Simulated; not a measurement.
# Single-point calculation of Cu

The run: single-point calculation of Cu (2 atoms in the cell). Method and program: DFT, PBE, dispersion d3bj, plane waves, PAW, no spin polarisation.

The structure derives from a Materials Project entry. Figures and captions count atoms from 1; the log counts them from 0 in places.

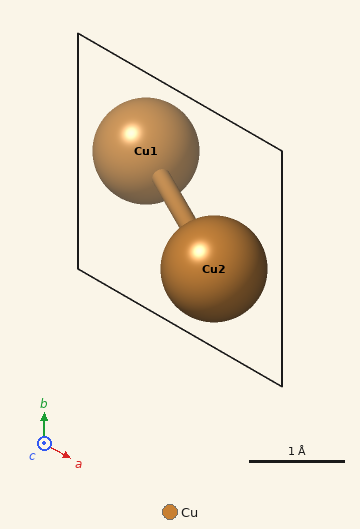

Fig. 1: The structure as given in the input (ball-and-stick view of the cell of the calculation, along the c axis; atoms are numbered from 1 in the order of the input). Near neighbours in the crystal (not all of them lie inside the picture): Cu has 12 Cu at 2.48 to 2.49 Å.

Input file
```yaml
crystal:
  lattice:
    - [2.480489258, 0.0, 0.0]
    - [-1.240244629, 2.1481667113, 0.0]
    - [0.0, 0.0, 4.0665702659]
  atoms:
    - { symbol: Cu, position: [0.3333333333, 0.6666666667, 0.25] }
    - { symbol: Cu, position: [0.6666666667, 0.3333333333, 0.75] }
basis:
  ecutwfc: 420
kpoints:
  mp_grid: { grid: [18, 18, 10] }
hamiltonian:
  xc: pbe
  dispersion: d3bj
scf:
  occupations: { method: fermi_dirac, width: 0.15 }
  eigensolver: { kind: davidson }
  mixing: { preconditioner: kerker }
output:
  forces: true
  eigenvalues: true
  stress: true
```

Launch command:
```bash
dft run input.yaml --threads 1 --pin off --max-ram 3072MiB --backend cpu --events-out ev --progress --plain --runs-dir out
```

The program's output
```
Engine: dft, x86_64-unknown-linux-gnu
Pseudopotentials: kind: paw
Pseudopotential: Cu, paw, valence charge 19, recommended cutoff 420 eV (normal), Cu.paw
Functional definition: PBE
  parameter kappa = 0.804
  parameter beta = 0.06672455060314922
  exchange = pbe_x(kappa = kappa, mu = beta*pi^2/3)
  correlation = pbe_c(beta = beta)
Crystal: 2 atoms, lattice volume = 21.669 Å³
Basis set: ecut = 420 eV, 391 PW (Γ), exchange–correlation on 36×36×60 points (8 copies of the dense FFT grid, shifted against one another)
Bands: 23, of which v1, the nominal top of the filled ones, is band 19 counted from 1 (18 counted from 0)
Symmetry: 24 space group operations
Space group: P63/mmc (ITA 194), of the structure as read, at distance tolerance 2.8e-5 Å
k-points: 222 of 3240
Non-local potential: Cu, projectors of the file, l = 0: 3, l = 1: 2, l = 2: 3, l = 3: 1
PAW form: soft (Blöchl's): semilocal exchange-correlation on the pseudo side does not see the compensation charge
PAW one-centre angular grid: Cu, 590 points (default); XC on 64 Gauss nodes
Initial density: superposition of atomic densities (neutral atoms: chi_scale 0, normalization atom), corrected by the library's trained network
Initial wavefunctions: pseudopotential atomic-orbital guess
Functional: x = pbe(κ = 0.804, μ = 0.2195149727645171), c = pbe(β = 0.06672455060314922)
SCF iter   1: F=—  HF=-13251.514792 eV  |F-HF|=—  |Δ(HF+E_count)|=         —  Δρ=1.58e-3  dr2=1.46e-4  ethr=1.77e-3  ⟨swp⟩=7.3  Hψ=21726  notcnv=0
SCF iter   2: F=—  HF=-13251.514990 eV  |F-HF|=—  |Δ(HF+E_count)|=   1.98e-4  Δρ=8.58e-4  dr2=4.38e-5  ethr=3.85e-7  ⟨swp⟩=3.7  Hψ=13607  notcnv=0  defer=9
SCF iter   3: F=—  HF=-13251.515066 eV  |F-HF|=—  |Δ(HF+E_count)|=   7.64e-5  Δρ=7.41e-4  dr2=5.54e-5  ethr=1.15e-7  ⟨swp⟩=3.9  Hψ=12925  notcnv=0  defer=2
iter 4 solved again at ethr=3.99e-9 eV; its pass at ethr=1.15e-7 eV (dr2=1.52e-6 eV) is discarded
SCF iter   4: F=—  HF=-13251.515055 eV  |F-HF|=—  |Δ(HF+E_count)|=   1.14e-5  Δρ=1.00e-4  dr2=1.49e-6  ethr=3.99e-9  ⟨swp⟩=2.3  Hψ=21366  notcnv=0  defer=1
SCF iter   5: F=—  HF=-13251.515055 eV  |F-HF|=—  |Δ(HF+E_count)|=   5.29e-8  Δρ=4.65e-5  dr2=3.04e-7  ethr=3.93e-9  ⟨swp⟩=2.0  Hψ=9412  notcnv=0
SCF iter   6: F=-13251.515055 eV  HF=-13251.515055 eV  |F-HF|=2.66e-9  |Δ(HF+E_count)|=   6.45e-8  Δρ=1.19e-5  dr2=1.32e-8  ethr=7.99e-10  ⟨swp⟩=3.0  Hψ=10776  notcnv=0
the search or the solves at the SCF's close seem to have found levels that the self-consistency loop had missed (the run counts 1). By its estimate they hold under 1e-12 electrons; where the run keeps them, the occupations were computed again with them
SCF 1 converged in 6 iterations: F = -13251.515055 eV  dr2 = 1.32e-8
  Residual-converged pass: ⟨swp⟩=3.0  Hψ=13252  notcnv=0  max |occ|·‖R‖ = 6.7e-6 eV (tolerance 6.7e-6 eV)  dr2=1.38e-8  dr2_onsite=1.52e-8  max |Δocc| = 3.3e-10
  greatest PAW one-centre occupation: 1.000 electrons in one spin orbital (limit 2), on the Cu atom at site 1 (counted from 0), in its partial waves of l = 0
```

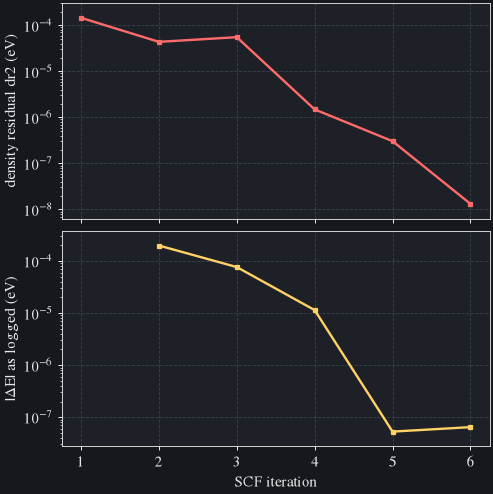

Fig. 2: Convergence of the self-consistent field: density residual dr2 and size of the energy change against the SCF iteration. The residual falls almost steadily, with no more than small rises.

```
SCF converged after 6 iterations
Free energy (F): -13251.515055 eV
Harris-Foulkes:  -13251.515055 eV  (|F-HF|=2.66e-9)
Internal energy: -13251.466664 eV  (E = F + TS)
E sigma→0 (E₀):  -13251.490859 eV
Entropy (-TS):   -0.048391 eV (-24.195 meV/atom)
Fermi energy:    18.702686 eV
--- Per-component energies (eV) ---
  E_band       = -654.374254
  E_kinetic    = 602.349734
  E_local      = -7780.265186  (includes V_loc(G=0)·N_el)
  E_nonlocal   = 777.567390
  E_hartree    = 3439.215785
  E_xc         = -180.813389
  E_vxc        = -233.463285  (∫ρ·V_xc dr)
  E_paw        = -3323.295205  (= ΣΔE_a)
  E_vpaw       = -899.007398  (= ΣTr[D̂ρ^β])
  E_aug_tail   = 0.000568  (compensation charges beyond the density's cutoff)
  E_ewald      = -6784.950743
  E_disp       = -1.275617  (pairwise vdW)
  E_smearing   = -0.048391  (= −TS)
  E_closure    = -0.000000  (closes the sum)
  Σ components = -13251.515055   (vs F -13251.515055, Δ=0.00e0)
--- Forces (eV/Å), atoms counted from 1 ---
  atom   1  Cu     0.00000000    -0.00000000    -0.00000000
  atom   2  Cu    -0.00000000     0.00000000     0.00000000
  max |Σ_I F_I| component: 0.00e0 eV/Å
--- Stress (GPa, compression-positive) ---
        8.220979      -0.000000      -0.000000
        0.000000       8.220979      -0.000000
       -0.000000      -0.000000       8.206059
  P = ⅓ Tr σ = 8.2160 GPa (82.160 kbar)
--- Band table (eV; the first three rows and the last of 222) ---
  k-point 0: bands = ["-94.0914", "-94.0711", "-51.5249", "-51.4019", "-51.4019", "-51.3801", "-51.3801", "-51.3762", "8.6172", "13.0926", "15.4019", "15.4839", "15.4839", "15.7224", "15.7224", "16.0670", "16.0670", "16.9153", "16.9153", "17.3593", "22.8601", "40.8127", "41.7420"]
  k-point 1: bands = ["-94.0909", "-94.0716", "-51.5213", "-51.4014", "-51.4014", "-51.3806", "-51.3806", "-51.3799", "8.7139", "13.0363", "15.3814", "15.4648", "15.4648", "15.7023", "15.7023", "16.1132", "16.1132", "16.9097", "16.9097", "16.9480", "23.5108", "40.8125", "41.8377"]
  k-point 2: bands = ["-94.0894", "-94.0731", "-51.5108", "-51.3998", "-51.3998", "-51.3906", "-51.3822", "-51.3822", "9.0011", "12.8246", "15.3241", "15.4283", "15.4283", "15.6481", "15.6481", "16.1506", "16.2287", "16.2287", "16.8888", "16.8888", "25.0662", "39.6245", "40.9115"]
  k-point 221: bands = ["-94.0656", "-94.0656", "-51.4994", "-51.4994", "-51.4723", "-51.4723", "-51.4078", "-51.4078", "14.4074", "14.4074", "14.5015", "14.5015", "15.0996", "15.0996", "16.0435", "16.0435", "16.9496", "16.9496", "22.9742", "22.9742", "24.5415", "24.5415", "26.2437"]
```

Summary

- outcome: converged
- space group (tolerance 0.01 Å): P6₃/mmc (194)
- electrons treated: 38
- free energy: −13251.5151 eV
- Fermi energy: 18.703 eV
- gap on the k-point mesh: none (metallic)
- pressure: 8.22 GPa
- largest force (length of the vector): under 0.001 eV/Å
- hardware: 1 thread of AMD EPYC (Zen 3), 32 GiB of memory available, shared host
- wall time: 6.5 s
- peak memory: 0.39 GiB

Remarks

Settings chosen away from the usual ones: hamiltonian.dispersion set to d3bj; scf.eigensolver.kind set to davidson; scf.mixing.preconditioner set to kerker. Results for this metal are sensitive to the k-point mesh. The cell is under a pressure of 8.2 GPa at this level, so it is not at its equilibrium volume.
